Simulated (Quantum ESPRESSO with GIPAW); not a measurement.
# KMgF₃: what the functional does to the shieldings

KMgF₃ in the cubic space group Pm3̄m. GIPAW with PBEsol, Wu-Cohen and PBE, as programmed for Quantum ESPRESSO, gave the shielding tensors, with the atoms as given. Atoms, cutoff and mesh are the same in all of them. The shieldings leave out the macroscopic shape term, which is the same for all sites.

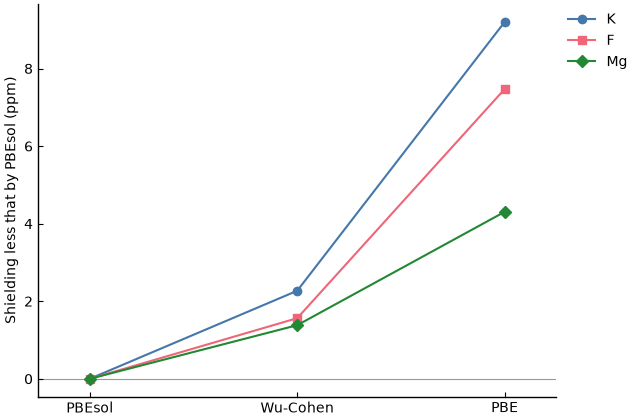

| site | neighbours | PBEsol (ppm) | Wu-Cohen (ppm) | PBE (ppm) |
| --- | --- | --- | --- | --- |
| K | 12 F at 2.82 Å | 1176.2 | 1178.5 | 1185.4 |
| F | two Mg and four K at 1.99 to 2.82 Å | 326.1 | 327.7 | 333.6 |
| Mg | six F at 1.99 Å | 556.3 | 557.7 | 560.6 |

K answers most to the functional: its shielding spans 9.2 ppm, that of Mg only 4.3 ppm. A reference compound computed with the same functional takes up part of such changes, so shifts agree better than shieldings.

Wall times in the study that this comes from, which may hold more runs than are used here (KMgF3, 5 atoms, k-mesh 4×4×4, cutoff 65 Ry), all on 4 MPI ranks of Arm Neoverse V1, shared host:

| program | run | level | wall time |
| --- | --- | --- | --- |
| Quantum ESPRESSO's pw.x | SCF | PBE | 7.8 s |
| Quantum ESPRESSO's gipaw.x | NMR shieldings | PBE | 37 s |
| Quantum ESPRESSO's pw.x | SCF | PBEsol | 8.4 s |
| Quantum ESPRESSO's gipaw.x | NMR shieldings | PBEsol | 38 s |
| Quantum ESPRESSO's pw.x | SCF | Wu-Cohen | 9 s |
| Quantum ESPRESSO's gipaw.x | NMR shieldings | Wu-Cohen | 38 s |

Each time is that of one step. Some steps read the files of earlier runs, which need not all be listed here.

[This study's Quantum ESPRESSO runs used a patched development version (8.0dev).]
